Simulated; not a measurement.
**C2H7BO: single points with varied inputs**

Aim: run C2H7BO under a spread of inputs, and see what each costs and gives.

Program: an electronic-structure code, Gaussian basis. Level of theory: the settings change from run to run. These are calculated values, not measurements.

## 1. The relaxed structure

An earlier PBE0-D4 in a triple-zeta def2 set relaxation fixed the geometry.

SMILES `BCCO`, 11 atoms, charge 0, spin multiplicity 1.

Atoms are counted from 1 here; the program's logs count them from 0.

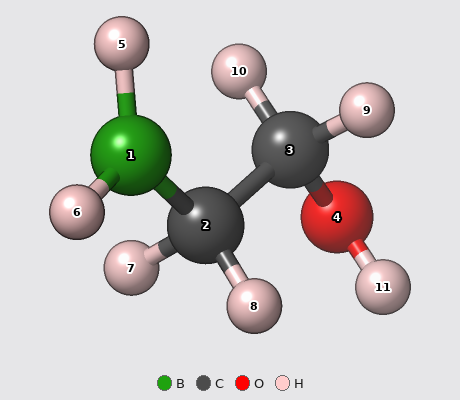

The geometry (boron green, carbon dark grey, oxygen red, hydrogen pink); atoms are numbered from 1 in the order of the file.

## 2. RPA/def2-SVP

Options: finite nuclei, correlated electrons set to outside_noble_gas.

Input file in.yaml:

```yaml
crystal:
  periodic: [false, false, false]
  atoms:
    - {symbol: B, position_ang: [-0.067055, 1.412265, -0.961502]}
    - {symbol: C, position_ang: [-0.483735, 0.136020, -0.186628]}
    - {symbol: C, position_ang: [0.605926, -0.653130, 0.511105]}
    - {symbol: O, position_ang: [0.179504, -1.914993, 0.983605]}
    - {symbol: H, position_ang: [1.081685, 1.643237, -1.217117]}
    - {symbol: H, position_ang: [-0.904450, 2.167263, -1.364570]}
    - {symbol: H, position_ang: [-0.932376, -0.494583, -0.978085]}
    - {symbol: H, position_ang: [-1.326482, 0.341588, 0.487538]}
    - {symbol: H, position_ang: [1.033370, -0.057023, 1.329831]}
    - {symbol: H, position_ang: [1.419739, -0.860480, -0.187519]}
    - {symbol: H, position_ang: [-0.540726, -1.777163, 1.604041]}
basis:
  gaussian: {orbitals: def2-SVP, nuclear_model: gaussian}
hamiltonian: {xc: {name: HF}}
correlation: {method: rpa, electrons: outside_noble_gas}
```

The run is started by

```bash
dft run in.yaml --threads 2 --pin off --events-out ev --progress --plain --max-ram 4352MiB
```

The log of the run:

```text
Functional definition: HF
  name "HF"
  cite "Fock, Z. Phys. 61, 126 (1930) doi:10.1007/BF01340294"
  parent pbe
  exchange = exact_x
  correlation = 0
930 factors; integrals over basis functions are off by at most 1.2e-3 eV
mean field evaluation 1: about -4873.3968 eV, gradient 3.2e1 eV
mean field evaluation 2: about -4873.4002 eV, gradient 3.2e1 eV
mean field evaluation 4: about -4876.0457 eV, gradient 3.5e0 eV
mean field evaluation 8: about -4876.0844 eV, gradient 2.4e-4 eV
mean field -4876.08439079 eV, -179.1927962328 hartree, gradient 1.1e-6 eV, S^2 0.000000; 0 other end points of the search recorded, 0 dependent functions left out
4 core orbitals not correlated: weight in the atoms' cores, before any rotation towards them, 1.000 or more for the frozen orbitals, at most 0.000 for the correlated occupied ones
reference -4876.08439079 eV, -179.1927962328 hartree; 12, 12 occupied and 75, 75 virtual orbitals, 930 factors
Total energy: -4894.20471127 eV, -179.8587057279 hartree
```

Run time: 0.45 s. Hardware: 2 threads of Intel Xeon 6975P-C, shared host; peak memory 0.43 GiB.

## 3. wB97X/STO-3G

Options: unrestricted orbitals, relativity set to none, the search for lower states set to light.

in.yaml: that of step 2 with these lines changed.

```diff
@@ -15,4 +15,6 @@
 basis:
-  gaussian: {orbitals: def2-SVP, nuclear_model: gaussian}
-hamiltonian: {xc: {name: HF}}
-correlation: {method: rpa, electrons: outside_noble_gas}
+  gaussian: {orbitals: STO-3G}
+magnetization: {spin_polarized: true, initial_magnetization: 0}
+hamiltonian: {xc: {name: wB97X}, pseudopotentials: {relativity: none}}
+scf: {lower_state_search: light}
+output: {forces: true}
```

The command is unchanged.

The log of the run:

```text
Functional definition: wB97X
  name "wB97X"
  cite "Chai & Head-Gordon, J. Chem. Phys. 128, 084106 (2008) doi:10.1063/1.2834918"
  cite "Becke, J. Chem. Phys. 107, 8554 (1997) doi:10.1063/1.475007"
  parameter omega = 0.3/bohr
  parameter cx = 0.157706
  parameter cx1 = 0.726479
  parameter cx2 = 1.04760
  parameter cx3 = -5.70635
  parameter cx4 = 13.2794
  parameter css1 = -4.33879
  parameter css2 = 18.2308
  parameter css3 = -31.7430
  parameter css4 = 17.2901
  parameter cos1 = 2.37031
  parameter cos2 = -11.3995
  parameter cos3 = 6.58405
  parameter cos4 = -3.78132
  # The coefficients of nought are those of the uniform gas.
  exchange = spin_sum(e_x_unif_sr(omega)*poly(b97_u_x, 1 - cx, cx1, cx2, cx3, cx4)) + cx*exact_x_sr(omega)
      + exact_x_lr(omega)
  correlation = spin_sum(e_c_pw_same_spin*poly(b97_u_same, 1, css1, css2, css3, css4))
      + integral(e_c_pw_opposite_spin*poly(b97_u_opposite, 1, cos1, cos2, cos3, cos4))
377 factors; integrals over basis functions are off by at most 9.3e-5 eV
151 factors; integrals over basis functions are off by at most 2.0e-6 eV
mean field evaluation 1: about -4845.5504 eV, gradient 1.4e1 eV
mean field evaluation 2: about -4846.7509 eV, gradient 7.4e0 eV
mean field evaluation 4: about -4847.0405 eV, gradient 1.8e-1 eV
mean field evaluation 8: about -4846.9701 eV, gradient 2.2e-3 eV
mean field -4846.97011760 eV, -178.1228664274 hartree, gradient 5.3e-5 eV, S^2 0.000000; 0 other end points of the search recorded, 0 dependent functions left out
the calculation of the forces begins
reference -4846.97009846 eV, -178.1228657240 hartree; 16, 16 occupied and 11, 11 virtual orbitals, 377 factors
Total energy: -4846.97009846 eV, -178.1228657240 hartree
Atom 0 at    -0.067055     1.412265    -0.961502 Å, force     0.441465     1.055033    -0.572651 eV/Å
Atom 1 at    -0.483735     0.136020    -0.186628 Å, force    -1.273355     0.493957    -0.761342 eV/Å
Atom 2 at     0.605926    -0.653130     0.511105 Å, force     0.436108     0.425347     0.685899 eV/Å
Atom 3 at     0.179504    -1.914993     0.983605 Å, force     2.352774    -2.961171    -1.896929 eV/Å
Atom 4 at     1.081685     1.643237    -1.217117 Å, force    -0.695448    -0.146726     0.153000 eV/Å
Atom 5 at    -0.904450     2.167263    -1.364570 Å, force     0.465238    -0.432534     0.245321 eV/Å
Atom 6 at    -0.932376    -0.494583    -0.978085 Å, force     0.035190    -0.130330    -0.002539 eV/Å
Atom 7 at    -1.326482     0.341588     0.487538 Å, force     0.013764     0.038177     0.166579 eV/Å
Atom 8 at     1.033370    -0.057023     1.329831 Å, force     0.250990     0.524265     0.319717 eV/Å
Atom 9 at     1.419739    -0.860480    -0.187519 Å, force     0.424382    -0.081221    -0.398546 eV/Å
Atom 10 at    -0.540726    -1.777163     1.604041 Å, force    -2.451109     1.215201     2.061491 eV/Å
Dipole moment:    -0.190069     0.161425     0.104462 e Å
```

Wall time 1.5 s (2 threads of Intel Xeon 6975P-C, shared host); peak memory 0.43 GiB.

Largest force 4.231 eV/Å, dipole 1.30 D, ⟨S²⟩ 0.000.

## 4. BHLYP/6-31++G**

This run has density fitting with def2-universal-jkfit, D4 dispersion.

in.yaml: that of step 3 with these lines changed.

```diff
@@ -15,6 +15,4 @@
 basis:
-  gaussian: {orbitals: STO-3G}
-magnetization: {spin_polarized: true, initial_magnetization: 0}
-hamiltonian: {xc: {name: wB97X}, pseudopotentials: {relativity: none}}
-scf: {lower_state_search: light}
+  gaussian: {orbitals: "6-31++G**", fitting: {mean_field: def2-universal-jkfit}}
+hamiltonian: {xc: {name: BHLYP}, dispersion: d4}
 output: {forces: true}
```

Launched as before.

The log of the run:

```text
Functional definition: BHLYP
  name "BHLYP"
  cite "Becke, J. Chem. Phys. 98, 1372 (1993) doi:10.1063/1.464304"
  cite "Becke, Phys. Rev. A 38, 3098 (1988) doi:10.1103/PhysRevA.38.3098"
  cite "Lee, Yang & Parr, Phys. Rev. B 37, 785 (1988) doi:10.1103/PhysRevB.37.785"
  parameter a = 0.5
  exchange = (1 - a)*b88_x + a*exact_x
  correlation = lyp_c
428 factors; integrals over basis functions are off by at most 2.5e-1 eV
mean field evaluation 1: about -4901.9775 eV, gradient 5.3e1 eV
mean field evaluation 2: about -4903.1468 eV, gradient 5.0e1 eV
mean field evaluation 4: about -4908.2672 eV, gradient 2.5e0 eV
mean field evaluation 8: about -4908.2783 eV, gradient 7.5e-2 eV
mean field -4908.27831957 eV, -180.3759012935 hartree, gradient 4.2e-5 eV, S^2 0.000000; 0 other end points of the search recorded, 0 dependent functions left out
the calculation of the forces begins
reference -4908.27855752 eV, -180.3759100383 hartree; 16, 16 occupied and 102, 102 virtual orbitals, 428 factors
Total energy: -4908.44436084 eV, -180.3820031977 hartree
Atom 0 at    -0.067055     1.412265    -0.961502 Å, force     0.112470     0.290657    -0.139285 eV/Å
Atom 1 at    -0.483735     0.136020    -0.186628 Å, force    -0.373167    -0.231227    -0.037063 eV/Å
Atom 2 at     0.605926    -0.653130     0.511105 Å, force     0.370285     0.086040    -0.048453 eV/Å
Atom 3 at     0.179504    -1.914993     0.983605 Å, force    -0.297027     0.249575     0.241524 eV/Å
Atom 4 at     1.081685     1.643237    -1.217117 Å, force    -0.207380    -0.033434     0.037191 eV/Å
Atom 5 at    -0.904450     2.167263    -1.364570 Å, force     0.157873    -0.138476     0.069496 eV/Å
Atom 6 at    -0.932376    -0.494583    -0.978085 Å, force     0.098421     0.098382     0.161193 eV/Å
Atom 7 at    -1.326482     0.341588     0.487538 Å, force     0.163532    -0.021562    -0.095847 eV/Å
Atom 8 at     1.033370    -0.057023     1.329831 Å, force    -0.104146    -0.178153    -0.146715 eV/Å
Atom 9 at     1.419739    -0.860480    -0.187519 Å, force    -0.177312     0.025172     0.162489 eV/Å
Atom 10 at    -0.540726    -1.777163     1.604041 Å, force     0.256452    -0.146976    -0.204531 eV/Å
Dipole moment:    -0.207397     0.272295     0.112040 e Å
```

Run time: 0.9 s. Hardware: 2 threads of Intel Xeon 6975P-C, shared host; peak memory 0.43 GiB.

Largest force 0.457 eV/Å, dipole 1.73 D.

## 5. revPBE/cc-pVTZ-DK

Options: multiplicity 3, a point charge of 2.00 e beside it, D3(BJ) dispersion.

in.yaml: that of step 4 with these lines changed.

```diff
@@ -15,4 +15,4 @@
 basis:
-  gaussian: {orbitals: "6-31++G**", fitting: {mean_field: def2-universal-jkfit}}
-hamiltonian: {xc: {name: BHLYP}, dispersion: d4}
-output: {forces: true}
+  gaussian: {orbitals: cc-pVTZ-DK, point_charges: [{charge: 2.00, position_ang: [3.930, -0.252, 0.273]}]}
+magnetization: {spin_polarized: true, initial_magnetization: 2}
+hamiltonian: {xc: {name: revPBE}, dispersion: d3bj}
```

Same command.

The log of the run:

```text
Functional definition: revPBE
  name "revPBE"
  cite "Zhang & Yang, Phys. Rev. Lett. 80, 890 (1998) doi:10.1103/PhysRevLett.80.890"
  cite "Perdew, Burke & Ernzerhof, Phys. Rev. Lett. 77, 3865 (1996) doi:10.1103/PhysRevLett.77.3865"
  parameter kappa = 1.245
  parameter beta = 0.06672455060314922
  exchange = pbe_x(kappa = kappa, mu = beta*pi^2/3)
  correlation = pbe_c(beta = beta)
1130 factors; their error is unknown
mean field evaluation 1: about -4901.0906 eV, gradient 4.3e1 eV
mean field evaluation 2: about -4876.6504 eV, gradient 7.6e1 eV
mean field evaluation 4: about -4904.8191 eV, gradient 3.0e1 eV
mean field evaluation 8: about -4910.7370 eV, gradient 1.2e0 eV
mean field evaluation 16: about -4910.7067 eV, gradient 4.8e-2 eV
mean field evaluation 32: about -4910.7068 eV, gradient 4.4e-6 eV
mean field evaluation 64: about -4909.8895 eV, gradient 3.0e0 eV
mean field -4910.70675795 eV, -180.4651447581 hartree, gradient 4.4e-6 eV, S^2 2.002510; 8 other end points of the search recorded, 0 dependent functions left out
reference -4910.70681383 eV, -180.4651468115 hartree; 17, 15 occupied and 201, 203 virtual orbitals, 1130 factors
Total energy: -4911.16557986 eV, -180.4820061524 hartree
Relativity: scalar
```

It took 6.5 s on 2 threads of Intel Xeon 6975P-C, shared host; peak memory 0.43 GiB.

⟨S²⟩ 2.003.

## 6. RPA/cc-pVTZ-DK

This run has charge +1, multiplicity 2, restricted open-shell orbitals, finite nuclei, high accuracy.

in.yaml: that of step 5 with these lines changed.

```diff
@@ -15,4 +15,7 @@
 basis:
-  gaussian: {orbitals: cc-pVTZ-DK, point_charges: [{charge: 2.00, position_ang: [3.930, -0.252, 0.273]}]}
-magnetization: {spin_polarized: true, initial_magnetization: 2}
-hamiltonian: {xc: {name: revPBE}, dispersion: d3bj}
+  gaussian: {orbitals: cc-pVTZ-DK, nuclear_model: gaussian}
+total_charge: 1
+magnetization: {spin_polarized: false, initial_magnetization: 1}
+hamiltonian: {xc: {name: PBE0}}
+correlation: {method: rpa}
+accuracy: high
```

Same command.

The log of the run:

```text
Functional definition: PBE0
  name "PBE0"
  cite "Adamo & Barone, J. Chem. Phys. 110, 6158 (1999) doi:10.1063/1.478522"
  cite "Perdew, Burke & Ernzerhof, Phys. Rev. Lett. 77, 3865 (1996) doi:10.1103/PhysRevLett.77.3865"
  parent pbe
  parameter a = 0.25
  parameter kappa = 0.804
  parameter beta = 0.06672455060314922
  exchange = (1 - a)*pbe_x(kappa = kappa, mu = beta*pi^2/3) + a*exact_x
  correlation = pbe_c(beta = beta)
3954 factors; integrals over basis functions are off by at most 6.1e-9 eV
mean field evaluation 1: about -4881.6940 eV, gradient 8.6e1 eV
mean field evaluation 2: about -4881.7492 eV, gradient 8.6e1 eV
mean field evaluation 4: about -4887.3740 eV, gradient 6.4e1 eV
mean field evaluation 8: about -4898.1487 eV, gradient 1.2e1 eV
mean field evaluation 16: about -4898.6668 eV, gradient 6.4e-1 eV
mean field evaluation 32: about -4898.5577 eV, gradient 3.5e0 eV
mean field evaluation 64: about -4897.9870 eV, gradient 6.5e0 eV
mean field -4898.69435627 eV, -180.0236971387 hartree, gradient 1.8e-8 eV, S^2 0.750000; 4 other end points of the search recorded, 0 dependent functions left out
mean field evaluation 96: about -4872.5807 eV, gradient 5.4e0 eV
4 core orbitals not correlated: weight in the atoms' cores, before any rotation towards them, 1.000 or more for the frozen orbitals, at most 0.000 for the correlated occupied ones
reference -4872.97573116 eV, -179.0785550984 hartree; 12, 11 occupied and 202, 203 virtual orbitals, 3954 factors
Total energy: -4901.75757739 eV, -180.1362684386 hartree
Relativity: scalar
```

It took 42 s on 2 threads of Intel Xeon 6975P-C, shared host; peak memory 1.9 GiB.

## 7. r2SCAN/def2-TZVPD

Set apart from the defaults: finite nuclei, relativity set to scalar.

in.yaml: that of step 6 with these lines changed.

```diff
@@ -15,7 +15,4 @@
 basis:
-  gaussian: {orbitals: cc-pVTZ-DK, nuclear_model: gaussian}
-total_charge: 1
-magnetization: {spin_polarized: false, initial_magnetization: 1}
-hamiltonian: {xc: {name: PBE0}}
-correlation: {method: rpa}
-accuracy: high
+  gaussian: {orbitals: def2-TZVPD, nuclear_model: gaussian}
+hamiltonian: {xc: {name: r2SCAN}, pseudopotentials: {relativity: scalar}}
+output: {forces: true}
```

Same command.

The log of the run:

```text
Functional definition: r2SCAN
  name "r2SCAN"
  cite "Furness, Kaplan, Ning, Perdew & Sun, J. Phys. Chem. Lett. 11, 8208 (2020) doi:10.1021/acs.jpclett.0c02405"
  cite "Furness, Kaplan, Ning, Perdew & Sun, J. Phys. Chem. Lett. 11, 9248 (2020) doi:10.1021/acs.jpclett.0c03077"
  parent r2scan
  parameter k0 = 0.174
  parameter k1 = 0.065
  parameter a1 = 4.9479
  exchange = r2scan_x(k0 = k0, k1 = k1, a1 = a1)
  correlation = r2scan_c
1054 factors; their error is unknown
mean field evaluation 1: about -4902.2010 eV, gradient 6.7e1 eV
mean field evaluation 2: about -4890.4753 eV, gradient 9.9e1 eV
mean field evaluation 4: about -4911.8075 eV, gradient 7.4e0 eV
mean field evaluation 8: about -4911.9185 eV, gradient 1.8e-1 eV
mean field evaluation 16: about -4911.8761 eV, gradient 6.4e-4 eV
mean field -4911.87608890 eV, -180.5081168778 hartree, gradient 4.5e-5 eV, S^2 0.000000; 0 other end points of the search recorded, 0 dependent functions left out
the calculation of the forces begins
reference -4911.87610773 eV, -180.5081175697 hartree; 16, 16 occupied and 198, 198 virtual orbitals, 1054 factors
Total energy: -4911.87610773 eV, -180.5081175697 hartree
Relativity: scalar
Atom 0 at    -0.067055     1.412265    -0.961502 Å, force     0.005081     0.036120    -0.023663 eV/Å
Atom 1 at    -0.483735     0.136020    -0.186628 Å, force    -0.053331     0.108635    -0.057497 eV/Å
Atom 2 at     0.605926    -0.653130     0.511105 Å, force     0.175389     0.255718    -0.083499 eV/Å
Atom 3 at     0.179504    -1.914993     0.983605 Å, force     0.045777    -0.369409     0.003197 eV/Å
Atom 4 at     1.081685     1.643237    -1.217117 Å, force    -0.012721    -0.011545     0.009317 eV/Å
Atom 5 at    -0.904450     2.167263    -1.364570 Å, force     0.010539    -0.014306     0.005912 eV/Å
Atom 6 at    -0.932376    -0.494583    -0.978085 Å, force    -0.019053    -0.017080    -0.010520 eV/Å
Atom 7 at    -1.326482     0.341588     0.487538 Å, force    -0.026052    -0.017554     0.012804 eV/Å
Atom 8 at     1.033370    -0.057023     1.329831 Å, force     0.011598     0.019051     0.027545 eV/Å
Atom 9 at     1.419739    -0.860480    -0.187519 Å, force     0.008383    -0.018535    -0.007854 eV/Å
Atom 10 at    -0.540726    -1.777163     1.604041 Å, force    -0.145610     0.028906     0.124257 eV/Å
Dipole moment:    -0.195688     0.189744     0.119661 e Å
```

It took 2.9 s on 2 threads of Intel Xeon 6975P-C, shared host; peak memory 0.43 GiB.

Largest force 0.372 eV/Å, dipole 1.43 D.

## 8. wB97X-V/STO-3G

Set apart from the defaults: atoms shaken by 0.03 Å.

Input file in.yaml:

```yaml
crystal:
  periodic: [false, false, false]
  atoms:
    - {symbol: B, position_ang: [-0.092205, 1.408267, -0.951471]}
    - {symbol: C, position_ang: [-0.483068, 0.145782, -0.219143]}
    - {symbol: C, position_ang: [0.630742, -0.658289, 0.519079]}
    - {symbol: O, position_ang: [0.220585, -1.895057, 1.004619]}
    - {symbol: H, position_ang: [1.098454, 1.684729, -1.219279]}
    - {symbol: H, position_ang: [-0.925451, 2.194980, -1.335013]}
    - {symbol: H, position_ang: [-0.926448, -0.519552, -0.989903]}
    - {symbol: H, position_ang: [-1.334641, 0.317438, 0.466964]}
    - {symbol: H, position_ang: [1.036560, 0.006206, 1.334826]}
    - {symbol: H, position_ang: [1.405538, -0.857800, -0.195800]}
    - {symbol: H, position_ang: [-0.576663, -1.761211, 1.508814]}
basis:
  gaussian: {orbitals: STO-3G}
hamiltonian: {xc: {name: wB97X-V}}
output: {forces: true}
```

The command is unchanged.

The log of the run:

```text
Functional definition: wB97X-V
  name "wB97X-V"
  cite "Mardirossian & Head-Gordon, Phys. Chem. Chem. Phys. 16, 9904 (2014) doi:10.1039/C3CP54374A"
  cite "Becke, J. Chem. Phys. 107, 8554 (1997) doi:10.1063/1.475007"
  cite "Vydrov & Van Voorhis, J. Chem. Phys. 133, 244103 (2010) doi:10.1063/1.3521275"
  parameter omega = 0.3/bohr
  parameter cx = 0.167
  parameter cx1 = 0.603
  parameter cx2 = 1.194
  parameter css0 = 0.556
  parameter css1 = -0.257
  parameter cos0 = 1.219
  parameter cos1 = -1.850
  parameter b = 6.0
  parameter c = 0.01
  exchange = spin_sum(e_x_unif_sr(omega)*poly(b97_u_x, 1 - cx, cx1, cx2)) + cx*exact_x_sr(omega) + exact_x_lr(omega)
  correlation = spin_sum(e_c_pw_same_spin*poly(b97_u_same, css0, css1))
      + integral(e_c_pw_opposite_spin*poly(b97_u_opposite, cos0, cos1)) + vv10(b, c)
378 factors; integrals over basis functions are off by at most 9.2e-5 eV
151 factors; integrals over basis functions are off by at most 2.0e-6 eV
mean field evaluation 1: about -4845.0726 eV, gradient 2.0e1 eV
mean field evaluation 2: about -4846.2506 eV, gradient 1.0e1 eV
mean field evaluation 4: about -4846.5206 eV, gradient 2.4e-1 eV
mean field evaluation 8: about -4846.4527 eV, gradient 2.9e-3 eV
mean field -4846.45269350 eV, -178.1038514426 hartree, gradient 4.8e-5 eV, S^2 0.000000; 0 other end points of the search recorded, 0 dependent functions left out
the calculation of the forces begins
reference -4846.45269237 eV, -178.1038514011 hartree; 16, 16 occupied and 11, 11 virtual orbitals, 378 factors
Total energy: -4846.45269237 eV, -178.1038514011 hartree
Atom 0 at    -0.092205     1.408267    -0.951471 Å, force     1.887144     2.760420    -1.626107 eV/Å
Atom 1 at    -0.483068     0.145782    -0.219143 Å, force    -1.215580    -1.601082     0.820545 eV/Å
Atom 2 at     0.630742    -0.658289     0.519079 Å, force    -0.573639     2.845958     0.612861 eV/Å
Atom 3 at     0.220585    -1.895057     1.004619 Å, force     2.756262    -3.601577    -1.367595 eV/Å
Atom 4 at     1.098454     1.684729    -1.219279 Å, force    -1.924590    -0.540213     0.462368 eV/Å
Atom 5 at    -0.925451     2.194980    -1.335013 Å, force     0.590520    -0.706571     0.329451 eV/Å
Atom 6 at    -0.926448    -0.519552    -0.989903 Å, force     0.127395     0.050782    -0.074757 eV/Å
Atom 7 at    -1.334641     0.317438     0.466964 Å, force     0.181758     0.104921    -0.018093 eV/Å
Atom 8 at     1.036560     0.006206     1.334826 Å, force     0.069155    -0.236345    -0.414209 eV/Å
Atom 9 at     1.405538    -0.857800    -0.195800 Å, force     1.344190    -0.190166    -0.794200 eV/Å
Atom 10 at    -0.576663    -1.761211     1.508814 Å, force    -3.242616     1.113871     2.069736 eV/Å
Dipole moment:    -0.230899     0.111319     0.084883 e Å
```

Run time: 1.4 s. Hardware: 2 threads of Intel Xeon 6975P-C, shared host; peak memory 0.43 GiB.

Largest force 4.737 eV/Å, dipole 1.30 D.

(Continued in part 2 of 2.)
